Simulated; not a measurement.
# CaAlSiH: phonon calculation

System: CaAlSiH (4 atoms in the cell).
Method: DFT, r2SCAN, PAW with the program's default frozen-core files, scalar-relativistic; harmonic phonons by finite displacements, no spin polarisation.

The structure derives from a Materials Project entry. It belongs to a series of runs on one base structure; here: zone-centre phonons by PAW under 7 GPa. Figures and captions count atoms from 1; the log counts them from 0 in places.

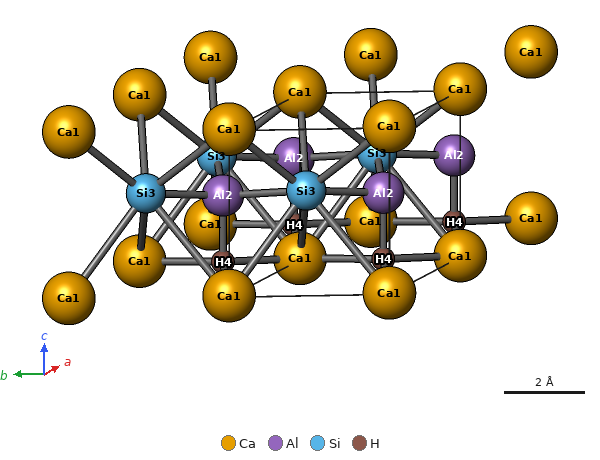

**Figure 1.** The structure as given in the input (ball-and-stick view of the cell of the calculation, repeated 2 × 2 × 1, seen at an oblique angle; atoms are numbered from 1 in the order of the input).

## Summary

- outcome: converged
- space group (tolerance 0.01 Å): P3m1 (156)
- electrons treated: 18
- free energy: −3018.8120 eV
- Fermi energy: 8.150 eV
- gap on the k-point mesh: 0.49 eV
- largest force (length of the vector): under 0.001 eV/Å
- hardware: 1 thread of Intel Xeon @ 2.90GHz (Ice Lake), 64 GiB of memory available, shared host
- wall time: 73 s
- peak memory: 0.81 GiB

## Input file
```yaml
crystal:
  lattice:
    - [4.05839833649, 0.0, 0.0]
    - [-2.02919916825, 3.51467605807, 0.0]
    - [0.0, 0.0, 4.35189323493]
  atoms:
    - { symbol: Ca, position: [0.0, 0.0, 1.009473510637] }
    - { symbol: Al, position: [0.666666666667, 0.333333333333, 0.467476548097] }
    - { symbol: Si, position: [0.333333333333, 0.666666666667, 0.560593247577] }
    - { symbol: H, position: [0.666666666667, 0.333333333333, 0.069156693688] }
kpoints:
  mp_grid: { grid: [6, 6, 4] }
scf:
  occupations: { method: fixed }
hamiltonian:
  xc: r2scan
  pseudopotentials: { kind: paw }
phonons:
  supercell: [1, 1, 1]
```

Launch command:
```bash
dft run input.yaml --threads 1 --pin off --max-ram 3072MiB --backend cpu --events-out ev --progress --plain --runs-dir out
```

## Log
```
Engine: dft, x86_64-unknown-linux-gnu
Pseudopotentials: kind: paw
Pseudopotential: Ca, paw, valence charge 10, recommended cutoff 500 eV (meta_gga), Ca.paw
Pseudopotential: Al, paw, valence charge 3, recommended cutoff 500 eV (meta_gga), Al.paw
Pseudopotential: Si, paw, valence charge 4, recommended cutoff 500 eV (meta_gga), Si.paw
Pseudopotential: H, paw, valence charge 1, recommended cutoff 500 eV (meta_gga), H.paw
Functional definition: r2SCAN
  parameter k0 = 0.174
  parameter k1 = 0.065
  parameter a1 = 4.9479
  exchange = r2scan_x(k0 = k0, k1 = k1, a1 = a1)
  correlation = r2scan_c
Crystal: 4 atoms, lattice volume = 62.075 Å³
Basis set: ecut = 500 eV, 1557 PW (Γ), exchange–correlation on 180×180×192 points (216 copies of the dense FFT grid, shifted against one another)
Bands: 13, of which v1, the nominal top of the filled ones, is band 9 counted from 1 (8 counted from 0)
Symmetry: 6 space group operations
k-points: 24 of 144 (time reversal used)
Non-local potential: Ca, projectors of the file, l = 0: 3, l = 1: 2, l = 2: 2
Non-local potential: Al, projectors of the file, l = 0: 2, l = 1: 2, l = 2: 1
Non-local potential: Si, projectors of the file, l = 0: 2, l = 1: 2, l = 2: 2
Non-local potential: H, projectors of the file, l = 0: 2, l = 1: 1
PAW form: soft (Blöchl's): semilocal exchange-correlation on the pseudo side does not see the compensation charge
PAW frozen core: Ca, regenerated for the run's functional (the file was generated under x = pbe(κ = 0.804, μ = 0.2195149727645171), c = pbe(β = 0.06672455060314922))
PAW frozen core: Al, regenerated for the run's functional (the file was generated under x = pbe(κ = 0.804, μ = 0.2195149727645171), c = pbe(β = 0.06672455060314922))
PAW frozen core: Si, regenerated for the run's functional (the file was generated under x = pbe(κ = 0.804, μ = 0.2195149727645171), c = pbe(β = 0.06672455060314922))
PAW one-centre angular grid: Ca, 302 points (default); XC on 160 Gauss nodes
PAW one-centre angular grid: Al, 302 points (default); XC on 160 Gauss nodes
PAW one-centre angular grid: Si, 302 points (default); XC on 160 Gauss nodes
PAW one-centre angular grid: H, 302 points (default); XC on 160 Gauss nodes
Initial density: superposition of atomic densities (neutral atoms: chi_scale 0, normalization atom), corrected by the library's trained network
Initial wavefunctions: pseudopotential atomic-orbital guess
Functional: x = r2scan, c = r2scan; τ floored in thin density (d = 2e-4 eV/Å³)
SCF iter   1: F=—  HF=-3018.734838 eV  |F-HF|=—  |Δ(HF+E_count)|=         —  Δρ=5.44e-3  dr2=1.99e-2  dr2_τ=2.07e-2  ethr=1.77e-3  ⟨swp⟩=4.8  Hψ=1729  notcnv=0  defer=35
preconditioner: auto → none  [insulator: Δε(μ)=0.453 eV  Ē_g=7.805 eV  n_scr=8 (ndim 8)  ℏωp=14.9 eV  f_vac=0.000  ε∞_Penn≈4.6]
SCF iter   2: F=—  HF=-3018.811109 eV  |F-HF|=—  |Δ(HF+E_count)|=   7.63e-2  Δρ=2.34e-3  dr2=2.74e-3  dr2_τ=1.44e-4  ethr=1.10e-4  ⟨swp⟩=2.8  Hψ=780  notcnv=0  defer=47
SCF iter   3: F=—  HF=-3018.811879 eV  |F-HF|=—  |Δ(HF+E_count)|=   7.70e-4  Δρ=6.25e-4  dr2=1.80e-4  dr2_τ=2.47e-5  ethr=1.52e-5  ⟨swp⟩=2.3  Hψ=465  notcnv=0  defer=47
SCF iter   4: F=—  HF=-3018.811959 eV  |F-HF|=—  |Δ(HF+E_count)|=   7.98e-5  Δρ=1.36e-4  dr2=1.72e-5  dr2_τ=5.15e-7  ethr=9.98e-7  ⟨swp⟩=2.2  Hψ=463  notcnv=0  defer=47
SCF iter   5: F=—  HF=-3018.811959 eV  |F-HF|=—  |Δ(HF+E_count)|=   3.32e-7  Δρ=3.73e-5  dr2=8.98e-7  dr2_τ=5.11e-8  ethr=9.55e-8  ⟨swp⟩=2.1  Hψ=486  notcnv=0  defer=27
SCF iter   6: F=—  HF=-3018.811955 eV  |F-HF|=—  |Δ(HF+E_count)|=   4.58e-6  Δρ=1.20e-5  dr2=4.56e-8  dr2_τ=6.74e-9  ethr=4.99e-9  ⟨swp⟩=2.1  Hψ=498  notcnv=0  defer=12
SCF iter   7: F=—  HF=-3018.811955 eV  |F-HF|=—  |Δ(HF+E_count)|=   7.88e-8  Δρ=2.16e-6  dr2=2.05e-9  dr2_τ=1.20e-10  ethr=2.53e-10  ⟨swp⟩=2.1  Hψ=497  notcnv=0  defer=12
SCF iter   8: F=—  HF=-3018.811955 eV  |F-HF|=—  |Δ(HF+E_count)|=   2.80e-9  Δρ=3.87e-7  dr2=9.01e-11  dr2_τ=4.32e-12  ethr=1.14e-11  ⟨swp⟩=2.0  Hψ=435  notcnv=0  defer=12
SCF iter   9: F=-3018.811955 eV  HF=-3018.811955 eV  |F-HF|=0.00e0  |Δ(HF+E_count)|=  1.51e-10  Δρ=1.47e-7  dr2=1.52e-11  dr2_τ=6.26e-13  ethr=1.00e-12  ⟨swp⟩=8.0  Hψ=1964  notcnv=0
SCF 1 converged in 9 iterations: F = -3018.811955 eV  dr2 = 1.52e-11
  greatest PAW one-centre occupation: 0.994 electrons in one spin orbital (limit 2), on the Ca atom at site 0 (counted from 0), in its partial waves of l = 0
Initial density: handed on by an earlier stage of this run
Initial wavefunctions: those handed on with the density
iter 1 solved again at ethr=1.00e-12 eV; its pass at ethr=3.10e-3 eV (dr2=1.46e-11 eV) is discarded
SCF iter   1: F=—  HF=-3018.811955 eV  |F-HF|=—  |Δ(HF+E_count)|=         —  Δρ=1.47e-7  dr2=1.51e-11  dr2_τ=6.27e-13  ethr=1.00e-12  ⟨swp⟩=2.1  Hψ=1734  notcnv=0
preconditioner: auto → none  [insulator: Δε(μ)=0.488 eV  Ē_g=7.749 eV  n_scr=8 (ndim 8)  ℏωp=14.9 eV  f_vac=0.000  ε∞_Penn≈4.7]
SCF iter   2: F=-3018.811955 eV  HF=-3018.811955 eV  |F-HF|=2.73e-12  |Δ(HF+E_count)|=  3.64e-12  Δρ=6.26e-8  dr2=1.75e-12  dr2_τ=7.76e-14  ethr=1.00e-12  ⟨swp⟩=4.0  Hψ=929  notcnv=0
SCF 2 converged in 2 iterations: F = -3018.811955 eV  dr2 = 1.75e-12
Symmetry: 2 space group operations
k-points: 47 of 144 (time reversal used)
iter 1 solved again at ethr=5.76e-8 eV; its pass at ethr=3.10e-3 eV (dr2=1.04e-5 eV) is discarded
SCF iter   1: F=—  HF=-3018.811942 eV  |F-HF|=—  |Δ(HF+E_count)|=         —  Δρ=7.12e-5  dr2=8.34e-6  dr2_τ=1.37e-7  ethr=5.76e-8  ⟨swp⟩=2.9  Hψ=3857  notcnv=0  defer=94
preconditioner: auto → none  [insulator: Δε(μ)=0.490 eV  Ē_g=7.749 eV  n_scr=8 (ndim 8)  ℏωp=14.9 eV  f_vac=0.000  ε∞_Penn≈4.7]
SCF iter   2: F=—  HF=-3018.811941 eV  |F-HF|=—  |Δ(HF+E_count)|=   1.45e-6  Δρ=2.54e-5  dr2=4.05e-7  dr2_τ=3.64e-8  ethr=4.63e-8  ⟨swp⟩=2.3  Hψ=870  notcnv=0  defer=66
SCF iter   3: F=—  HF=-3018.811941 eV  |F-HF|=—  |Δ(HF+E_count)|=   2.37e-7  Δρ=1.05e-5  dr2=5.67e-8  dr2_τ=5.71e-9  ethr=2.25e-9  ⟨swp⟩=2.0  Hψ=967  notcnv=0  defer=16
SCF iter   4: F=—  HF=-3018.811941 eV  |F-HF|=—  |Δ(HF+E_count)|=   3.06e-8  Δρ=3.56e-6  dr2=6.03e-9  dr2_τ=4.94e-10  ethr=3.15e-10  ⟨swp⟩=2.4  Hψ=913  notcnv=0  defer=16
SCF iter   5: F=—  HF=-3018.811941 eV  |F-HF|=—  |Δ(HF+E_count)|=   5.25e-9  Δρ=7.02e-7  dr2=1.75e-10  dr2_τ=1.92e-11  ethr=3.35e-11  ⟨swp⟩=2.3  Hψ=931  notcnv=0  defer=16
SCF iter   6: F=-3018.811941 eV  HF=-3018.811941 eV  |F-HF|=6.82e-12  |Δ(HF+E_count)|=  2.46e-10  Δρ=1.23e-7  dr2=5.24e-12  dr2_τ=9.03e-13  ethr=1.00e-12  ⟨swp⟩=4.1  Hψ=3042  notcnv=0
SCF 3 converged in 6 iterations: F = -3018.811941 eV  dr2 = 5.24e-12
iter 1 solved again at ethr=4.83e-12 eV; its pass at ethr=3.10e-3 eV (dr2=8.69e-10 eV) is discarded
SCF iter   1: F=—  HF=-3018.811940 eV  |F-HF|=—  |Δ(HF+E_count)|=         —  Δρ=1.47e-6  dr2=3.96e-10  dr2_τ=2.20e-8  ethr=4.83e-12  ⟨swp⟩=3.0  Hψ=3708  notcnv=0  defer=48
preconditioner: auto → none  [insulator: Δε(μ)=0.482 eV  Ē_g=7.749 eV  n_scr=8 (ndim 8)  ℏωp=14.9 eV  f_vac=0.000  ε∞_Penn≈4.7]
SCF iter   2: F=—  HF=-3018.811940 eV  |F-HF|=—  |Δ(HF+E_count)|=   1.53e-8  Δρ=7.10e-7  dr2=9.51e-11  dr2_τ=2.16e-11  ethr=2.20e-12  ⟨swp⟩=2.0  Hψ=1034  notcnv=0  defer=48
SCF iter   3: F=—  HF=-3018.811940 eV  |F-HF|=—  |Δ(HF+E_count)|=  2.32e-11  Δρ=1.61e-7  dr2=1.49e-11  dr2_τ=4.54e-12  ethr=1.00e-12  ⟨swp⟩=2.1  Hψ=1022  notcnv=0  defer=48
SCF iter   4: F=-3018.811940 eV  HF=-3018.811940 eV  |F-HF|=9.09e-13  |Δ(HF+E_count)|=  1.82e-12  Δρ=5.44e-8  dr2=1.14e-12  dr2_τ=3.23e-13  ethr=1.00e-12  ⟨swp⟩=5.6  Hψ=2348  notcnv=0
SCF 4 converged in 4 iterations: F = -3018.811940 eV  dr2 = 1.14e-12
iter 1 solved again at ethr=4.09e-8 eV; its pass at ethr=3.10e-3 eV (dr2=7.36e-6 eV) is discarded
SCF iter   1: F=—  HF=-3018.811923 eV  |F-HF|=—  |Δ(HF+E_count)|=         —  Δρ=8.75e-5  dr2=9.29e-6  dr2_τ=1.23e-7  ethr=4.09e-8  ⟨swp⟩=2.0  Hψ=3316  notcnv=0  defer=50
preconditioner: auto → none  [insulator: Δε(μ)=0.484 eV  Ē_g=7.748 eV  n_scr=8 (ndim 8)  ℏωp=14.9 eV  f_vac=0.000  ε∞_Penn≈4.7]
SCF iter   2: F=—  HF=-3018.811920 eV  |F-HF|=—  |Δ(HF+E_count)|=   2.89e-6  Δρ=2.61e-5  dr2=3.05e-7  dr2_τ=1.43e-8  ethr=4.09e-8  ⟨swp⟩=2.0  Hψ=829  notcnv=0  defer=45
SCF iter   3: F=—  HF=-3018.811922 eV  |F-HF|=—  |Δ(HF+E_count)|=   2.28e-6  Δρ=1.11e-5  dr2=5.07e-8  dr2_τ=2.17e-9  ethr=1.69e-9  ⟨swp⟩=2.6  Hψ=949  notcnv=0  defer=18
SCF iter   4: F=—  HF=-3018.811923 eV  |F-HF|=—  |Δ(HF+E_count)|=   4.83e-8  Δρ=3.46e-6  dr2=6.94e-9  dr2_τ=2.96e-10  ethr=2.82e-10  ⟨swp⟩=2.0  Hψ=852  notcnv=0  defer=18
SCF iter   5: F=—  HF=-3018.811923 eV  |F-HF|=—  |Δ(HF+E_count)|=   3.71e-9  Δρ=4.82e-7  dr2=1.12e-10  dr2_τ=7.01e-12  ethr=3.86e-11  ⟨swp⟩=2.1  Hψ=927  notcnv=0  defer=18
SCF iter   6: F=—  HF=-3018.811923 eV  |F-HF|=—  |Δ(HF+E_count)|=  1.14e-10  Δρ=1.44e-7  dr2=9.36e-12  dr2_τ=1.34e-12  ethr=1.00e-12  ⟨swp⟩=2.1  Hψ=920  notcnv=0  defer=18
SCF iter   7: F=-3018.811923 eV  HF=-3018.811923 eV  |F-HF|=1.36e-12  |Δ(HF+E_count)|=  8.64e-12  Δρ=3.00e-8  dr2=4.28e-13  dr2_τ=1.58e-14  ethr=1.00e-12  ⟨swp⟩=5.4  Hψ=2389  notcnv=0
SCF 5 converged in 7 iterations: F = -3018.811923 eV  dr2 = 4.28e-13
iter 1 solved again at ethr=1.11e-12 eV; its pass at ethr=3.10e-3 eV (dr2=2.00e-10 eV) is discarded
SCF iter   1: F=—  HF=-3018.811923 eV  |F-HF|=—  |Δ(HF+E_count)|=         —  Δρ=6.22e-7  dr2=2.93e-10  dr2_τ=6.69e-11  ethr=1.11e-12  ⟨swp⟩=3.0  Hψ=3643  notcnv=0  defer=48
preconditioner: auto → none  [insulator: Δε(μ)=0.489 eV  Ē_g=7.749 eV  n_scr=8 (ndim 8)  ℏωp=14.9 eV  f_vac=0.000  ε∞_Penn≈4.7]
SCF iter   2: F=—  HF=-3018.811923 eV  |F-HF|=—  |Δ(HF+E_count)|=  1.09e-11  Δρ=2.55e-7  dr2=2.34e-11  dr2_τ=1.24e-12  ethr=1.11e-12  ⟨swp⟩=2.0  Hψ=846  notcnv=0  defer=48
SCF iter   3: F=-3018.811923 eV  HF=-3018.811923 eV  |F-HF|=5.91e-12  |Δ(HF+E_count)|=  1.73e-11  Δρ=1.27e-7  dr2=5.17e-12  dr2_τ=2.00e-13  ethr=1.00e-12  ⟨swp⟩=5.5  Hψ=2334  notcnv=0
SCF 6 converged in 3 iterations: F = -3018.811923 eV  dr2 = 5.17e-12
iter 1 solved again at ethr=7.77e-9 eV; its pass at ethr=3.10e-3 eV (dr2=1.40e-6 eV) is discarded
SCF iter   1: F=—  HF=-3018.811943 eV  |F-HF|=—  |Δ(HF+E_count)|=         —  Δρ=5.24e-5  dr2=1.64e-6  dr2_τ=6.16e-8  ethr=7.77e-9  ⟨swp⟩=2.1  Hψ=3316  notcnv=0  defer=48
SCF iter   2: F=—  HF=-3018.811943 eV  |F-HF|=—  |Δ(HF+E_count)|=   4.41e-8  Δρ=2.33e-5  dr2=2.67e-7  dr2_τ=7.30e-9  ethr=7.77e-9  ⟨swp⟩=2.2  Hψ=804  notcnv=0  defer=48
SCF iter   3: F=—  HF=-3018.811943 eV  |F-HF|=—  |Δ(HF+E_count)|=   1.33e-7  Δρ=4.75e-6  dr2=1.12e-8  dr2_τ=1.01e-9  ethr=1.48e-9  ⟨swp⟩=2.1  Hψ=805  notcnv=0  defer=48
SCF iter   4: F=—  HF=-3018.811943 eV  |F-HF|=—  |Δ(HF+E_count)|=   1.02e-8  Δρ=1.04e-6  dr2=6.46e-10  dr2_τ=4.73e-11  ethr=6.22e-11  ⟨swp⟩=2.0  Hψ=959  notcnv=0  defer=48
SCF iter   5: F=—  HF=-3018.811943 eV  |F-HF|=—  |Δ(HF+E_count)|=  5.69e-10  Δρ=2.96e-7  dr2=5.02e-11  dr2_τ=1.62e-12  ethr=3.59e-12  ⟨swp⟩=2.1  Hψ=977  notcnv=0  defer=48
SCF iter   6: F=-3018.811943 eV  HF=-3018.811943 eV  |F-HF|=7.28e-12  |Δ(HF+E_count)|=  7.00e-11  Δρ=9.32e-8  dr2=3.72e-12  dr2_τ=2.17e-13  ethr=1.00e-12  ⟨swp⟩=6.0  Hψ=2602  notcnv=0
SCF 7 converged in 6 iterations: F = -3018.811943 eV  dr2 = 3.72e-12
iter 1 solved again at ethr=2.55e-12 eV; its pass at ethr=3.10e-3 eV (dr2=4.59e-10 eV) is discarded
SCF iter   1: F=—  HF=-3018.811944 eV  |F-HF|=—  |Δ(HF+E_count)|=         —  Δρ=1.49e-6  dr2=4.12e-10  dr2_τ=9.62e-11  ethr=2.55e-12  ⟨swp⟩=2.2  Hψ=3371  notcnv=0  defer=48
preconditioner: auto → none  [insulator: Δε(μ)=0.487 eV  Ē_g=7.748 eV  n_scr=8 (ndim 8)  ℏωp=14.9 eV  f_vac=0.000  ε∞_Penn≈4.7]
SCF iter   2: F=—  HF=-3018.811944 eV  |F-HF|=—  |Δ(HF+E_count)|=  1.68e-11  Δρ=7.09e-7  dr2=6.96e-11  dr2_τ=1.74e-11  ethr=2.29e-12  ⟨swp⟩=2.1  Hψ=793  notcnv=0  defer=48
SCF iter   3: F=—  HF=-3018.811944 eV  |F-HF|=—  |Δ(HF+E_count)|=  1.47e-10  Δρ=1.60e-7  dr2=6.61e-12  dr2_τ=1.10e-12  ethr=1.00e-12  ⟨swp⟩=1.1  Hψ=618  notcnv=0  defer=48
SCF iter   4: F=-3018.811944 eV  HF=-3018.811944 eV  |F-HF|=1.36e-12  |Δ(HF+E_count)|=  5.46e-12  Δρ=2.56e-8  dr2=2.15e-13  dr2_τ=1.22e-14  ethr=1.00e-12  ⟨swp⟩=5.4  Hψ=2307  notcnv=0
SCF 8 converged in 4 iterations: F = -3018.811944 eV  dr2 = 2.15e-13
iter 1 solved again at ethr=3.78e-8 eV; its pass at ethr=3.10e-3 eV (dr2=6.81e-6 eV) is discarded
SCF iter   1: F=—  HF=-3018.811921 eV  |F-HF|=—  |Δ(HF+E_count)|=         —  Δρ=8.84e-5  dr2=7.72e-6  dr2_τ=1.34e-7  ethr=3.78e-8  ⟨swp⟩=2.0  Hψ=3336  notcnv=0  defer=48
SCF iter   2: F=—  HF=-3018.811918 eV  |F-HF|=—  |Δ(HF+E_count)|=   3.00e-6  Δρ=3.03e-5  dr2=4.61e-7  dr2_τ=1.22e-8  ethr=3.78e-8  ⟨swp⟩=2.0  Hψ=820  notcnv=0  defer=46
SCF iter   3: F=—  HF=-3018.811920 eV  |F-HF|=—  |Δ(HF+E_count)|=   1.96e-6  Δρ=1.21e-5  dr2=6.83e-8  dr2_τ=2.64e-9  ethr=2.56e-9  ⟨swp⟩=2.4  Hψ=910  notcnv=0  defer=22
SCF iter   4: F=—  HF=-3018.811920 eV  |F-HF|=—  |Δ(HF+E_count)|=   4.12e-8  Δρ=3.55e-6  dr2=6.69e-9  dr2_τ=2.81e-10  ethr=3.79e-10  ⟨swp⟩=2.4  Hψ=903  notcnv=0  defer=22
SCF iter   5: F=—  HF=-3018.811920 eV  |F-HF|=—  |Δ(HF+E_count)|=   5.26e-9  Δρ=6.32e-7  dr2=1.53e-10  dr2_τ=2.69e-12  ethr=3.72e-11  ⟨swp⟩=2.0  Hψ=851  notcnv=0  defer=22
SCF iter   6: F=-3018.811920 eV  HF=-3018.811920 eV  |F-HF|=9.55e-12  |Δ(HF+E_count)|=  3.22e-10  Δρ=1.11e-7  dr2=5.76e-12  dr2_τ=2.36e-13  ethr=1.00e-12  ⟨swp⟩=4.1  Hψ=2872  notcnv=0
SCF 9 converged in 6 iterations: F = -3018.811920 eV  dr2 = 5.76e-12
iter 1 solved again at ethr=1.00e-12 eV; its pass at ethr=3.10e-3 eV (dr2=1.76e-10 eV) is discarded
SCF iter   1: F=—  HF=-3018.811918 eV  |F-HF|=—  |Δ(HF+E_count)|=         —  Δρ=5.55e-7  dr2=1.44e-10  dr2_τ=6.73e-11  ethr=1.00e-12  ⟨swp⟩=3.1  Hψ=3629  notcnv=0  defer=48
SCF iter   2: F=—  HF=-3018.811918 eV  |F-HF|=—  |Δ(HF+E_count)|=  1.80e-10  Δρ=2.71e-7  dr2=2.48e-11  dr2_τ=2.23e-12  ethr=1.00e-12  ⟨swp⟩=2.0  Hψ=826  notcnv=0  defer=48
SCF iter   3: F=-3018.811918 eV  HF=-3018.811918 eV  |F-HF|=4.55e-12  |Δ(HF+E_count)|=  4.87e-11  Δρ=8.53e-8  dr2=3.18e-12  dr2_τ=2.82e-13  ethr=1.00e-12  ⟨swp⟩=5.7  Hψ=2345  notcnv=0
SCF 10 converged in 3 iterations: F = -3018.811918 eV  dr2 = 3.18e-12
SCF converged after 2 iterations
Free energy (F): -3018.811955 eV
Harris-Foulkes:  -3018.811955 eV  (|F-HF|=2.73e-12)
Internal energy: -3018.811955 eV  (E = F + TS)
E sigma→0 (E₀):  -3018.811955 eV
Fermi energy:    8.149657 eV
--- Per-component energies (eV) ---
  E_band       = -124.535252
  E_kinetic    = 359.911296
  E_local      = -781.825319  (includes V_loc(G=0)·N_el)
  E_nonlocal   = 100.720305
  E_hartree    = 269.979953
  E_xc         = -236.347990
  E_vxc        = -290.109654  (∫ρ·V_xc dr)
  E_paw        = -1857.596118  (= ΣΔE_a)
  E_vpaw       = -68.421419  (= ΣTr[D̂ρ^β])
  E_aug_tail   = -0.000442  (compensation charges beyond the density's cutoff)
  E_vtau       = 15.230069  (kinetic-family band-sum trace: ∫τ·v_τ [+ j·A + Jᵃ·Aᵃ] dr)
  E_ewald      = -873.296434
  E_core_change = -0.357206  (= ΣΔE_core)
  E_smearing   = -0.000000  (= −TS)
  E_closure    = 0.000000  (closes the sum)
  Σ components = -3018.811955   (vs F -3018.811955, Δ=0.00e0)
--- Forces (eV/Å), atoms counted from 1 ---
  atom   1  Ca    -0.00000000     0.00000000     0.00019458
  atom   2  Al    -0.00000000    -0.00000000     0.00046222
  atom   3  Si     0.00000000     0.00000000    -0.00029109
  atom   4  H      0.00000000     0.00000000    -0.00036333
  max |Σ_I F_I| component: 2.39e-6 eV/Å
--- Band table (eV; the first three rows and the last of 24) ---
  k-point 0: bands = ["-34.5696", "-14.8029", "-14.6806", "-14.6806", "-3.0149", "3.3348", "6.2034", "6.6965", "6.6965", "9.7220", "10.6539", "10.6539", "12.0470"]
  k-point 1: bands = ["-34.5689", "-14.8270", "-14.6789", "-14.6789", "-2.6231", "1.9687", "6.9580", "6.9580", "7.2866", "9.7544", "9.7544", "10.4618", "11.4627"]
  k-point 2: bands = ["-34.5682", "-14.8508", "-14.6771", "-14.6771", "-2.0603", "0.7945", "7.2972", "7.2972", "8.1497", "9.3490", "9.3490", "10.4199", "10.4199"]
  k-point 23: bands = ["-34.5603", "-14.8197", "-14.7593", "-14.7417", "0.0477", "1.3195", "2.7681", "4.0268", "5.8271", "10.0231", "12.3997", "12.8013", "12.9613"]
--- Phonons: 8 displaced members + reference (amplitude 0.0025 Å, Σ member SCF iterations 39) ---
  symmetry images taken by strict's conditions (phonons.symmetry_images: auto; settled by no image being taken that strict refuses)
  ASR residual: 5.513e-4 → 0.000e0 eV/Å²; symmetrization residual: 3.567e-4 eV/Å²
  largest component of a force at the reference: 4.6e-4 eV/Å
  ASR residual per site (eV/Å²): 4.88e-4 2.36e-4 3.80e-4 5.51e-4
  Γ frequencies (cm⁻¹): 0.00 0.00 0.00 210.40 217.42 217.42 262.44 491.73 491.73 839.92 839.92 1256.12
  density of states and harmonic sums: on the 18×18×14 q-mesh, interpolated from the force constants of a 1×1×1 supercell (no non-analytic term)
  largest difference from the sums on the solved wave vectors: F 4.00e-1 eV, S 6.58e-4 and C_V 2.58e-4 eV/K
  zero-point energy: 0.324726 eV/cell   skipped modes (ω ≤ 0): 3   left out of the sums: 5.51e-5 of the cell's modes: C_V's classical limit lies that fraction below 3 k_B per atom; for a crystal, a wire or a layer, F and S can be off by more, and a phonons.interpolated_qmesh denser along its periods is the remedy for the sampling
```

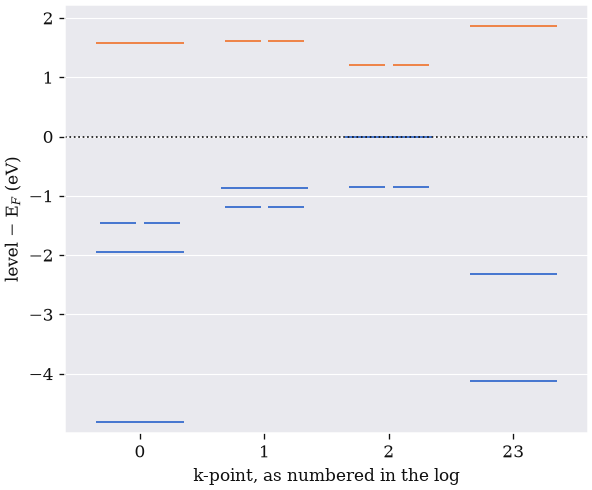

**Figure 2.** Kohn–Sham levels near the Fermi level (dotted) at the few k-points that the log prints; levels within 0.02 eV of each other stand side by side. Among these points the highest filled and lowest empty levels are 1.20 eV apart; the gap on the full mesh, 0.49 eV, has an edge at a point that isn't printed.
